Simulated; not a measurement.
# Bands, cutoff and cost in G0W0 for Ga2Se3 (Imm2), part 2 of 2

How do accuracy and time trade against each other in G0W0 on Ga2Se3 (Imm2)?

G0W0 on LDA, plane waves, PAW; PAW set soft_1. Known limits of the many-body steps: not at the basis limit; no spin-orbit coupling.

So far. Step 2 (164 empty bands, screening to 69 eV): The gap on the mesh goes from 0.41 eV to 1.56 eV, a correction of +1.15 eV. Between the two edge states, bare exchange in place of the xc potential would open the gap by 6.38 eV, and correlation takes back 5.23 eV. Step 3 (465 empty bands, screening to 138 eV): Against the run with 6×6×6 mesh, 164 empty bands, screening to 69 eV, PAW set soft_1 files, the gap moves by +0.08 eV.

## 4. 1002 empty bands, screening to 230 eV

Input file input.yaml:

```yaml
crystal:
  lattice:
    - [-1.92872822, 5.83371546, 2.81172783]
    - [1.92872822, -5.83371546, 2.81172783]
    - [1.92872822, 5.83371546, -2.81172783]
  atoms:
    - { symbol: Ga, position: [0.66911762, 0.00901808, 0.66009953] }
    - { symbol: Ga, position: [0.34891855, 0.00901808, 0.33990047] }
    - { symbol: Se, position: [0.3976343, 0.23642511, 0.16120919] }
    - { symbol: Se, position: [0.07521592, 0.23642511, 0.83879081] }
    - { symbol: Se, position: [0.7591136, 0.25911361, 0.5] }
kpoints:
  mp_grid: { grid: [6, 6, 6] }
hamiltonian:
  xc: lda
  pseudopotentials: { kind: paw, paw: { folder: soft_1 }, xc_functional: pbe }
scf:
  occupations: { method: fixed }
gw:
  n_empty_bands: 1002
  ecut_chi: 230.0
  qp_bands: [v2, c2]
  qp_kpoints: band_edges
  screening: { model: contour_deformation }
```

Started as:

```
> dft run input.yaml --threads 3 --pin off --max-ram 92160MiB --backend cuda --events-out ev --progress --plain --runs-dir out --devices 1 --max-vram 13GiB
```

Numbers of over 12 decimals in the logs are rounded to 6 here.

Output:

```text
GPUs: using 1 of 1 available (devices: 1).
[...]
GPU FFT provider: cuFFT
GPU libraries: cuBLAS 13.8.2, cuFFT 12.4.0, cuSOLVER 12.3.4
Crystal: 5 atoms, lattice volume = 126.546 Å³
Basis set: ecut = 420 eV, 2513 PW (Γ)
Bands: 45, of which v1, the nominal top of the filled ones, is band 37 counted from 1 (36 counted from 0)
Symmetry: 4 space group operations
[...]
k-points: 46 of 216 (time reversal used)
[...]
44    39      8.4031    -9.0697    -4.0691   -13.5411  0.7673     8.8201     8.8054  root
    45    36      4.7338   -18.2173     1.3658   -16.1924  0.7467     4.1047     4.0747  root
    45    37      6.5584   -18.0470     1.6863   -15.6212  0.7341     5.8378     5.8189  root
    45    38      8.0620    -9.5756    -4.0446   -14.0258  0.7667     8.4827     8.4677  root ?
    45    39      8.1608   -10.9609    -4.1421   -15.5319  0.7571     8.6089     8.5897  root ?
[key lines of the parts left out:]
SCF converged after 9 iterations
Free energy (F): -23566.390464 eV
Fermi energy:    6.558354 eV
```

The job ended after 16 min (1 × NVIDIA H100 80GB HBM3 (shared by 6 runs) with 3 threads of AMD EPYC 7R13 (Zen 3), shared host; peak memory 12 GiB).

This step gave:

```
bands summed                                 : 1039
RPA ε∞ on this mesh (eigenvalues)            : 7.564, 7.732, 10.93
plane waves in the screening matrix          : 1005
G0W0 gap on the mesh                         : 1.543 eV
k of the valence top                         : -0.5, -0.5, -0.5
k of the conduction bottom                   : 0, 0, 0
starting gap on the mesh                     : 0.4105 eV
least direct G0W0 gap on the computed points : 1.657 eV
```

Against the run with 6×6×6 mesh, 465 empty bands, screening to 138 eV, PAW set soft_1 files, the gap moves by −0.10 eV.

## 5. Changing the k mesh: 4×4×4 mesh, 465 empty bands, screening to 138 eV, PAW set soft_1 files

A second mesh at equal bands and cutoff isolates the sampling error. Bands and cutoff differ from the step before, so it is read against an earlier run that matches them.

Edit input.yaml of step 4 so:

```diff
@@ -12,3 +12,3 @@
 kpoints:
-  mp_grid: { grid: [6, 6, 6] }
+  mp_grid: { grid: [4, 4, 4] }
 hamiltonian:
@@ -19,4 +19,4 @@
 gw:
-  n_empty_bands: 1002
-  ecut_chi: 230.0
+  n_empty_bands: 465
+  ecut_chi: 138
   qp_bands: [v2, c2]
```

Output:

```text
GPUs: using 1 of 1 available (devices: 1).
[...]
GPU FFT provider: cuFFT
GPU libraries: cuBLAS 13.8.2, cuFFT 12.4.0, cuSOLVER 12.3.4
Crystal: 5 atoms, lattice volume = 126.546 Å³
Basis set: ecut = 420 eV, 2513 PW (Γ)
Bands: 45, of which v1, the nominal top of the filled ones, is band 37 counted from 1 (36 counted from 0)
Symmetry: 4 space group operations
[...]
k-points: 18 of 64 (time reversal used)
[...]
14    39      8.3821    -8.4874    -4.2372   -13.1504  0.7442     8.8512     8.8080  root ?
    17    36      4.7431   -18.3654     1.7432   -16.1935  0.7248     4.2710     4.3144  root ?
    17    37      6.5633   -18.1299     1.8776   -15.6228  0.7142     6.0107     5.9338  root
    17    38      8.0641    -9.4896    -3.9351   -14.0149  0.7437     8.5750     8.6544  root ?
    17    39      8.1621   -10.8581    -4.0157   -15.5277  0.7345     8.7355     8.8161  root
[key lines of the parts left out:]
SCF converged after 10 iterations
Free energy (F): -23566.350464 eV
Fermi energy:    6.563328 eV
```

The job ended after 47 s (1 × NVIDIA H100 80GB HBM3 (shared by 6 runs) with 3 threads; peak memory 2.2 GiB; 72 s of CPU time).

This step gave:

| Property | Result |
| --- | --- |
| bands summed | 502 |
| RPA ε∞ on this mesh (eigenvalues) | 8.319, 8.355, 17.39 |
| plane waves in the screening matrix | 485 |
| G0W0 gap on the mesh | 1.657 eV |
| k of the valence top | -0.5, -0.5, -0.5 |
| k of the conduction bottom | 0, 0, 0 |
| starting gap on the mesh | 0.4074 eV |
| least direct G0W0 gap on the computed points | 1.775 eV |

Against the run with 6×6×6 mesh, 465 empty bands, screening to 138 eV, PAW set soft_1 files, the gap moves by +0.015 eV.

## 6. Convergence and cost

Times are wall times on 1 × NVIDIA H100 80GB HBM3 (shared by 6 runs) with 3 threads of AMD EPYC 7R13 (Zen 3), shared host, good to a factor of about two.

| mesh | files | frequency | bands summed | cutoff (eV) | start (eV) | G0W0 (eV) | time | host memory (GiB) |
| --- | --- | --- | --- | --- | --- | --- | --- | --- |
| 6×6×6 | PAW set soft_1 | contour deformation | 201 | 69 | 0.410 | 1.560 | 82 s | 1.8 |
| 6×6×6 | PAW set soft_1 | contour deformation | 502 | 138 | 0.410 | 1.642 | 5 min | 4.2 |
| 6×6×6 | PAW set soft_1 | contour deformation | 1039 | 230 | 0.410 | 1.543 | 16 min | 12 |
| 4×4×4 | PAW set soft_1 | contour deformation | 502 | 138 | 0.407 | 1.657 | 47 s | 2.2 |

How the two edges are built up, in eV (the quasiparticle level is the starting level plus Σx plus Σc less Vxc):

| run | edge | start | Σx | Σc | Vxc | Z | QP |
| --- | --- | --- | --- | --- | --- | --- | --- |
| 201 bands | valence top | 6.56 | -18.05 | 2.17 | -15.62 | 0.74 | 6.30 |
| 201 bands | conduction bottom | 6.97 | -10.71 | -3.06 | -14.66 | 0.77 | 7.86 |
| 502 bands | valence top | 6.56 | -18.05 | 1.80 | -15.62 | 0.73 | 5.94 |
| 502 bands | conduction bottom | 6.97 | -10.71 | -3.35 | -14.66 | 0.77 | 7.58 |
| 1039 bands | valence top | 6.56 | -18.05 | 1.69 | -15.62 | 0.73 | 5.82 |
| 1039 bands | conduction bottom | 6.97 | -10.71 | -3.56 | -14.66 | 0.77 | 7.36 |

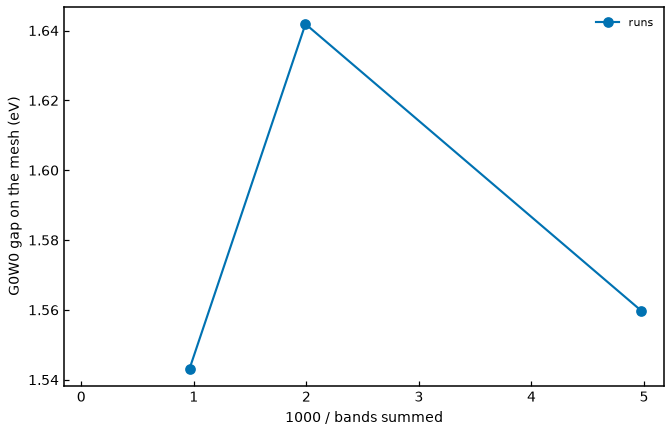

The gap against one over the number of bands.

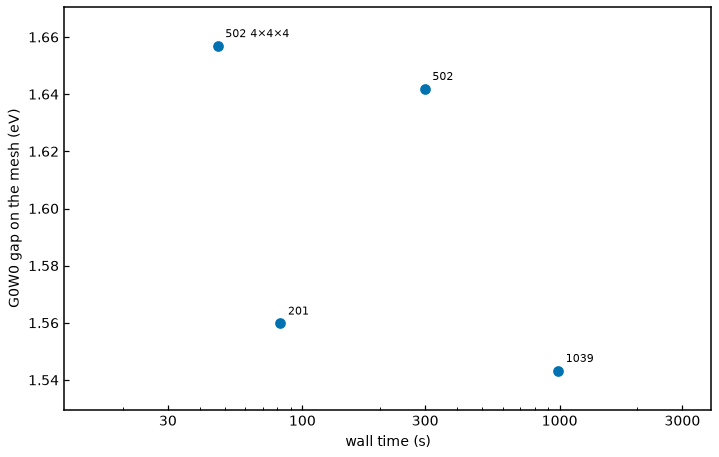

Result against wall time.

## 7. Results

```json
{
 "201 bands, 69 eV": "1.560 eV",
 "502 bands, 138 eV": "1.642 eV",
 "1039 bands, 230 eV": "1.543 eV",
 "mesh and start": "6×6×6, LDA"
}
```

What this shows: From 201 to 1039 bands the gap moves by −0.02 eV while the time grows 12-fold. Σc changes by −0.49 eV at the valence top and −0.50 eV at the conduction bottom, so the levels themselves move more than the gap between them. The gap turns back along the series, so no limit is drawn from it. On the 4×4×4 mesh in place of 6×6×6 the gap differs by +0.01 eV, of which −0.003 eV is already in the start. The many-body steps are scalar-relativistic: spin-orbit coupling is not in them.

[Paths, hosts, dates, memory and timing lines, banners, echoed tables and standing remarks are left out of the program output.]

[Logs are printed without paths, hosts, clocks, repeated set-up lines and the standing remarks that a program may print on its own settings, such as how far it seeks lower states.]

[Runs of the session that timed out or met a known fault of the program may be left out.]

[Cells called generated may have been cut or substituted from an entry of the Crystallography Open Database or the Materials Project.]

[Hosts, paths, dates, database ids (printed as entryN), source tags and the programs' standing remarks are cut or masked in the printed files.]
